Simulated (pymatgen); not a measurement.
# Al₂Ru seen with X-rays and with neutrons

Al₂Ru (space group I4/mmm, No. 139), with a = 3.121 Å and c = 8.444 Å (computed by DFT). Both patterns were computed from this one structure by kinematic theory, for Fe Kα radiation (1.9373 Å) and neutrons of 1.494 Å (nuclear scattering alone). The axis Q = 4π sin θ/λ doesn’t depend on the wavelength, so lines of the same planes stand at the same place.

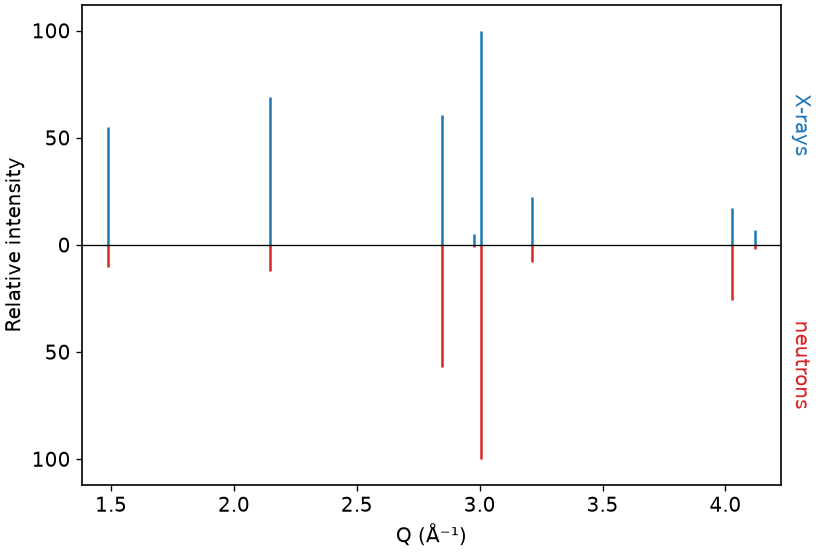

(103), at d = 2.090 Å, is the strongest line with both in the range shown. (101) goes from 69 % with X-rays to 12 % with neutrons. X-rays scatter from electrons, so Ru with 44 of them outweighs Al with 13, and the atoms' scattering falls off towards high Q. Neutrons scatter from nuclei, without such a fall-off, and with scattering lengths that have nothing to do with the number of electrons: 7.0 fm for Ru and 3.4 fm for Al. The X-ray pattern was computed with B factors of 1.2 to 2.0 Å², the neutron pattern with B factors of 1.5 to 1.8 Å². Both patterns are scaled to their strongest line in the range shown, and some weak lines are left out. The run says nothing on whether this crystal structure is the stable one.

Run times and hardware (pymatgen, Al2Ru), all on 1 thread of AMD EPYC 9R14 (Zen 4), shared host:

| run | wall time |
| --- | --- |
| X-ray powder pattern | 2.1 s |
| neutron powder pattern | 2.1 s |
